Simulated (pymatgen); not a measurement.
# Diffraction lines of ZnSb

ZnSb in the orthorhombic space group Pbca, a = 6.218 Å, b = 7.741 Å and c = 8.115 Å. What is shown is a simulation from the crystal structure: Cu Kα₁ radiation (1.5406 Å), from 5° to 40°, kinematic theory, the atoms at rest. Lines under 0.5 % of the strongest are left out.

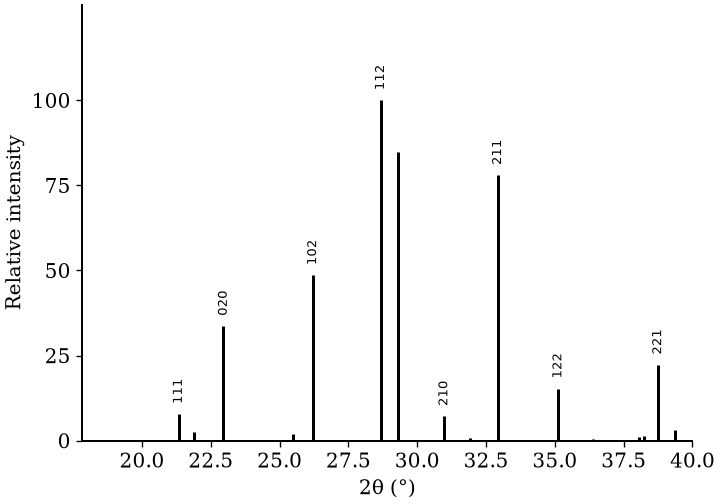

The strongest line is (112) at 2θ = 28.67°, which by Bragg's law belongs to a spacing of 3.111 Å. The next strongest, (121) at 29.30°, reaches 85 % of it. The first line, (111) at 21.33°, comes from the widest-spaced planes that reflect noticeably, 4.162 Å apart.

Measured cost: 1.2 s on 1 thread of Arm Neoverse V2, shared host (pymatgen, X-ray powder pattern, ZnSb).
